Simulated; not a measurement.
**Single-point calculation of CsGeI3**

- system: CsGeI3 (R3m, 5 atoms in the cell)
- method: DFT r2SCAN, scalar-relativistic, plane waves, PAW, no spin polarisation

The structure derives from an entry of the Crystallography Open Database. It belongs to a series of runs on one base structure; here: ratio of the length along z to the lengths across it x 0.92, volume and fractional coordinates fixed.

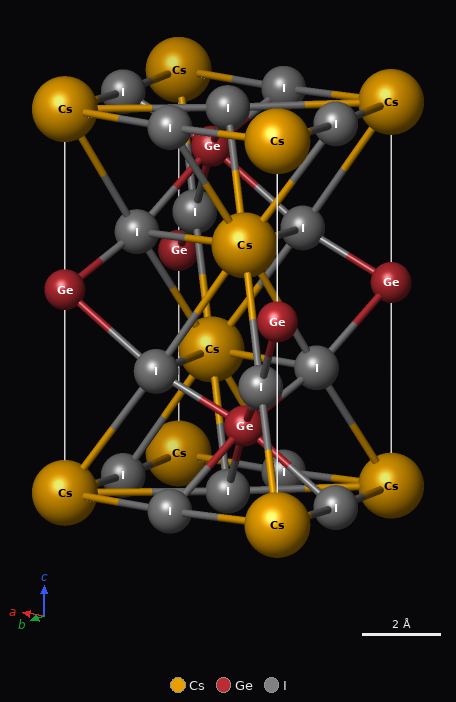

**Figure 1.** The structure (ball-and-stick view of the cell 3 times as large as that of the calculation, set on its symmetry axes, seen at an oblique angle). An atom can appear more than once, as a periodic image.

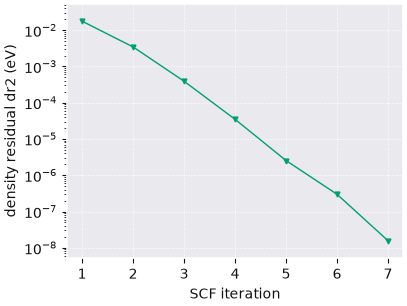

**Figure 2.** Convergence of the self-consistent field: density residual dr2 against the SCF iteration. The residual falls at every step.

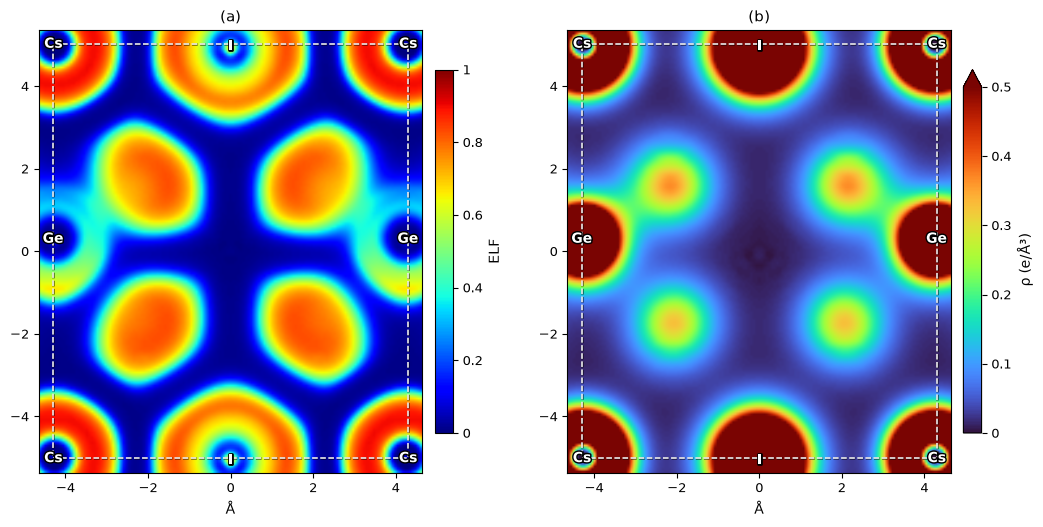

**Figure 3.** (a) electron localisation function; (b) valence pseudo-density on the (100) plane of the conventional cell. Cs–I (4.30 Å): ρ at the midpoint is about 0.03 e/Å³; the ELF peaks at about 0.85 in the valence shell of I, 1.3 Å from its nucleus, and drops to about 0 between the two atoms (two separate closed shells). Away from the nuclei the density in this plane falls to 0.002 e/Å³ at its lowest. The strong features right at Cs lie inside the PAW spheres (semicore, d or f shells) and say nothing about bonding. Core electrons are frozen (PAW), so the fields are smoothed inside the atomic spheres.

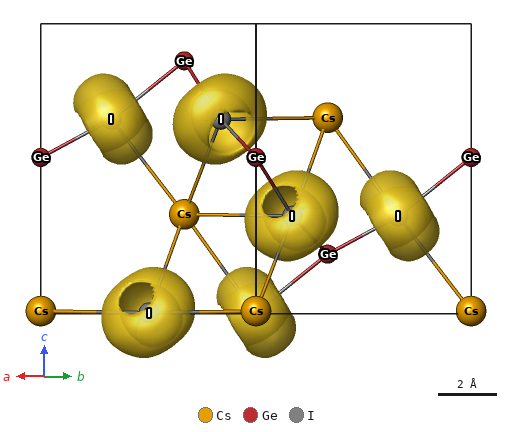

**Figure 4.** Isosurface of the ELF at 0.7 (yellow), seen along [110]. Core shells and regions of very low density are left out. Sticks mark near contacts. The outline is the cell set on symmetry axes. Values along the shortest contacts: Ge–I (2.77 Å): the ELF is about 0.65 at the midpoint.

These pictures come from the run below.

Input:
```yaml
crystal:
  lattice:
    - [4.2968818098, 2.4808058695, 3.3453725894]
    - [-4.2968818098, 2.4808058695, 3.3453725894]
    - [0.0, -4.9616117391, 3.3453725894]
  atoms:
    - { symbol: Cs, position: [0.01, 0.01, 0.01] }
    - { symbol: Ge, position: [0.53943, 0.53943, 0.53943] }
    - { symbol: I, position: [0.50693, 0.99874, 0.50693] }
    - { symbol: I, position: [0.50693, 0.50693, 0.99874] }
    - { symbol: I, position: [0.99874, 0.50693, 0.50693] }
basis:
  ecutwfc: 500
kpoints:
  mp_grid: { grid: [6, 6, 6] }
hamiltonian:
  xc: r2scan
scf:
  occupations: { method: gaussian, width: 0.05 }
output:
  forces: true
  stress: true
  eigenvalues: true
  write_density: true
  write_potential: true
  elf: true
  volumetric_format: npy
```

Command:
```bash
dft run input.yaml --threads 1 --pin off --max-ram 2560MiB --backend cpu --events-out ev --progress --plain --runs-dir out
```

What the program printed:
```
Engine: dft, aarch64-unknown-linux-gnu
Pseudopotentials: kind: paw
Pseudopotential: Cs, paw, valence charge 9, recommended cutoff 500 eV (meta_gga), Cs.paw
Pseudopotential: Ge, paw, valence charge 14, recommended cutoff 500 eV (meta_gga), Ge.paw
Pseudopotential: I, paw, valence charge 17, recommended cutoff 500 eV (meta_gga), I.paw
Functional definition: r2SCAN
  parameter k0 = 0.174
  parameter k1 = 0.065
  parameter a1 = 4.9479
  exchange = r2scan_x(k0 = k0, k1 = k1, a1 = a1)
  correlation = r2scan_c
Crystal: 5 atoms, lattice volume = 213.965 Å³
Basis set: ecut = 500 eV, 5449 PW (Γ), exchange–correlation on 180×180×180 points (64 copies of the dense FFT grid, shifted against one another)
Bands: 45, of which v1, the nominal top of the filled ones, is band 37 counted from 1 (36 counted from 0)
Symmetry: 6 space group operations
Space group: R3m (ITA 160), of the structure as read, at distance tolerance 6.0e-5 Å
k-points: 32 of 216 (time reversal used)
Non-local potential: Cs, projectors of the file, l = 0: 3, l = 1: 2, l = 2: 2, l = 3: 2
Non-local potential: Ge, projectors of the file, l = 0: 2, l = 1: 2, l = 2: 3, l = 3: 1
Non-local potential: I, projectors of the file, l = 0: 2, l = 1: 2, l = 2: 2, l = 3: 2
PAW form: soft (Blöchl's): semilocal exchange-correlation on the pseudo side does not see the compensation charge
PAW frozen core: Cs, regenerated for the run's functional (the file was generated under x = pbe(κ = 0.804, μ = 0.2195149727645171), c = pbe(β = 0.06672455060314922))
PAW frozen core: Ge, regenerated for the run's functional (the file was generated under x = pbe(κ = 0.804, μ = 0.2195149727645171), c = pbe(β = 0.06672455060314922))
PAW frozen core: I, regenerated for the run's functional (the file was generated under x = pbe(κ = 0.804, μ = 0.2195149727645171), c = pbe(β = 0.06672455060314922))
PAW one-centre angular grid: Cs, 302 points (default); XC on 160 Gauss nodes
PAW one-centre angular grid: Ge, 590 points (default); XC on 160 Gauss nodes
PAW one-centre angular grid: I, 590 points (default); XC on 160 Gauss nodes
Initial density: superposition of atomic densities (neutral atoms: chi_scale 0, normalization atom), corrected by the library's trained network
Initial wavefunctions: pseudopotential atomic-orbital guess
Functional: x = r2scan, c = r2scan; τ floored in thin density (d = 2e-4 eV/Å³)
SCF iter   1: F=—  HF=-32577.507036 eV  |F-HF|=—  |Δ(HF+E_count)|=         —  Δρ=3.05e-3  dr2=1.77e-2  dr2_τ=2.94e-3  ethr=1.77e-3  ⟨swp⟩=9.7  Hψ=6803  notcnv=0  defer=12
preconditioner: auto → Resta (q_TF=auto, 2.286 Å⁻¹)  ε∞=2.9  [insulator: Δε(μ)=0.769 eV  Ē_g=10.473 eV  σ=0.050 eV  W_gap=1.00  n_scr=32 (ndim 8)  ℏωp=14.4 eV  f_vac=0.098  D(μ)=0.00/eV (n_scr^D=0)  ε∞_Penn≈2.9]
SCF iter   2: F=—  HF=-32577.520956 eV  |F-HF|=—  |Δ(HF+E_count)|=   1.39e-2  Δρ=1.31e-3  dr2=3.45e-3  dr2_τ=1.06e-4  ethr=2.40e-5  ⟨swp⟩=3.0  Hψ=2962  notcnv=0  defer=62
SCF iter   3: F=—  HF=-32577.520963 eV  |F-HF|=—  |Δ(HF+E_count)|=   7.17e-6  Δρ=4.98e-4  dr2=3.91e-4  dr2_τ=3.03e-5  ethr=4.67e-6  ⟨swp⟩=3.2  Hψ=2713  notcnv=0  defer=62
SCF iter   4: F=—  HF=-32577.521093 eV  |F-HF|=—  |Δ(HF+E_count)|=   1.30e-4  Δρ=1.54e-4  dr2=3.48e-5  dr2_τ=2.96e-6  ethr=5.29e-7  ⟨swp⟩=2.0  Hψ=2043  notcnv=0  defer=62
SCF iter   5: F=—  HF=-32577.521098 eV  |F-HF|=—  |Δ(HF+E_count)|=   5.13e-6  Δρ=3.59e-5  dr2=2.54e-6  dr2_τ=7.31e-8  ethr=4.70e-8  ⟨swp⟩=2.0  Hψ=1941  notcnv=0  defer=62
SCF iter   6: F=—  HF=-32577.521100 eV  |F-HF|=—  |Δ(HF+E_count)|=   1.94e-6  Δρ=1.07e-5  dr2=2.98e-7  dr2_τ=9.39e-9  ethr=3.43e-9  ⟨swp⟩=2.0  Hψ=2562  notcnv=0  defer=62
SCF iter   7: F=-32577.521100 eV  HF=-32577.521100 eV  |F-HF|=1.54e-8  |Δ(HF+E_count)|=   2.23e-8  Δρ=2.72e-6  dr2=1.56e-8  dr2_τ=8.42e-10  ethr=1.35e-10  ⟨swp⟩=17.4  Hψ=11335  notcnv=0
SCF 1 converged in 7 iterations: F = -32577.521100 eV  dr2 = 1.56e-8
  greatest PAW one-centre occupation: 0.999 electrons in one spin orbital (limit 2), on the I atom at site 2 (counted from 0), in its partial waves of l = 2
SCF converged after 7 iterations
Free energy (F): -32577.521100 eV
Harris-Foulkes:  -32577.521100 eV  (|F-HF|=1.54e-8)
Internal energy: -32577.521100 eV  (E = F + TS)
E sigma→0 (E₀):  -32577.521100 eV
Fermi energy:    5.533802 eV
--- Per-component energies (eV) ---
  E_band       = -1486.963796
  E_kinetic    = 816.258208
  E_local      = -10100.694136  (includes V_loc(G=0)·N_el)
  E_nonlocal   = 171.660705
  E_hartree    = 4915.286848
  E_xc         = -593.736265
  E_vxc        = -623.958365  (∫ρ·V_xc dr)
  E_paw        = -21637.163708  (= ΣΔE_a)
  E_vpaw       = -1616.127404  (= ΣTr[D̂ρ^β])
  E_aug_tail   = -0.000079  (compensation charges beyond the density's cutoff)
  E_vtau       = 35.325042  (kinetic-family band-sum trace: ∫τ·v_τ [+ j·A + Jᵃ·Aᵃ] dr)
  E_ewald      = -6148.315945
  E_core_change = -0.816728  (= ΣΔE_core)
  E_smearing   = -0.000000  (= −TS)
  E_closure    = 0.000000  (closes the sum)
  Σ components = -32577.521100   (vs F -32577.521100, Δ=0.00e0)
--- Forces (eV/Å), atoms counted from 1 ---
  atom   1  Cs     0.00000000     0.00000000    -0.00934128
  atom   2  Ge     0.00000000     0.00000000    -0.05244723
  atom   3  I      0.05176403    -0.02988598     0.02058721
  atom   4  I     -0.00000000     0.05977195     0.02058721
  atom   5  I     -0.05176403    -0.02988598     0.02058721
  max |Σ_I F_I| component: 2.69e-5 eV/Å
--- Stress (GPa, compression-positive) ---
       -0.052068       0.000000       0.000000
        0.000000      -0.052068      -0.000000
        0.000000      -0.000000       1.234973
  P = ⅓ Tr σ = 0.3769 GPa (3.769 kbar)
--- Band table (eV; the first three rows and the last of 32) ---
  k-point 0: bands = ["-40.7107", "-40.7100", "-40.7100", "-40.6659", "-40.6652", "-40.6652", "-40.6613", "-40.6613", "-40.6606", "-40.5394", "-40.5394", "-40.5394", "-40.5383", "-40.5383", "-40.5378", "-20.5463", "-20.5463", "-20.5306", "-20.5306", "-20.5264", "-17.1630", "-8.5310", "-7.4775", "-7.4775", "-3.6457", "-3.6227", "-3.6227", "-2.1178", "0.4094", "0.4094", "0.9749", "3.0118", "3.0452", "3.0452", "3.3416", "3.3416", "3.5735", "8.4769", "8.7771", "8.9610", "8.9610", "9.3818", "9.3818", "10.6046", "10.6046"]
  k-point 1: bands = ["-40.7106", "-40.7101", "-40.7100", "-40.6659", "-40.6652", "-40.6651", "-40.6613", "-40.6613", "-40.6606", "-40.5394", "-40.5394", "-40.5394", "-40.5383", "-40.5383", "-40.5378", "-20.5463", "-20.5463", "-20.5307", "-20.5306", "-20.5264", "-17.1628", "-8.4857", "-7.5341", "-7.4763", "-3.6379", "-3.6192", "-3.6160", "-2.3131", "0.4397", "0.5253", "1.3178", "2.9481", "2.9705", "3.0186", "3.2518", "3.2957", "3.5179", "8.7050", "8.8956", "9.1328", "9.2308", "9.3522", "9.6600", "10.1083", "10.6063"]
  k-point 2: bands = ["-40.7105", "-40.7101", "-40.7100", "-40.6658", "-40.6653", "-40.6651", "-40.6614", "-40.6612", "-40.6607", "-40.5394", "-40.5394", "-40.5394", "-40.5383", "-40.5382", "-40.5379", "-20.5463", "-20.5462", "-20.5307", "-20.5306", "-20.5264", "-17.1623", "-8.3740", "-7.6683", "-7.4737", "-3.6266", "-3.6121", "-3.6040", "-2.6052", "0.5048", "0.6441", "2.0133", "2.8229", "2.8490", "2.9572", "3.0903", "3.2605", "3.5378", "7.6705", "9.2337", "9.6505", "9.7212", "9.8921", "10.1591", "10.3167", "10.7613"]
  k-point 31: bands = ["-40.7103", "-40.7102", "-40.7102", "-40.6654", "-40.6654", "-40.6653", "-40.6611", "-40.6611", "-40.6611", "-40.5396", "-40.5393", "-40.5393", "-40.5383", "-40.5380", "-40.5380", "-20.5461", "-20.5461", "-20.5307", "-20.5307", "-20.5265", "-17.1606", "-7.8246", "-7.7710", "-7.7710", "-4.0743", "-3.6683", "-3.6595", "-3.6595", "1.9191", "1.9191", "1.9270", "2.7000", "2.7000", "3.8341", "3.8341", "3.8693", "5.1362", "5.9314", "6.3643", "6.3643", "9.2140", "10.1441", "10.1441", "10.2218", "11.4206"]
```

Key numbers:

| quantity | value |
| --- | --- |
| outcome | converged |
| space group (tolerance 0.01 Å) | R3m (160) |
| electrons treated | 74 |
| free energy | −32577.5211 eV |
| Fermi energy | 5.534 eV |
| gap on the k-point mesh | 0.80 eV |
| pressure | 0.38 GPa |
| largest force (length of the vector) | 0.063 eV/Å |
| hardware | 1 thread of Arm Neoverse V1, 24 GiB of memory available, shared host |
| wall time | 89 s |
| peak memory | 0.87 GiB |
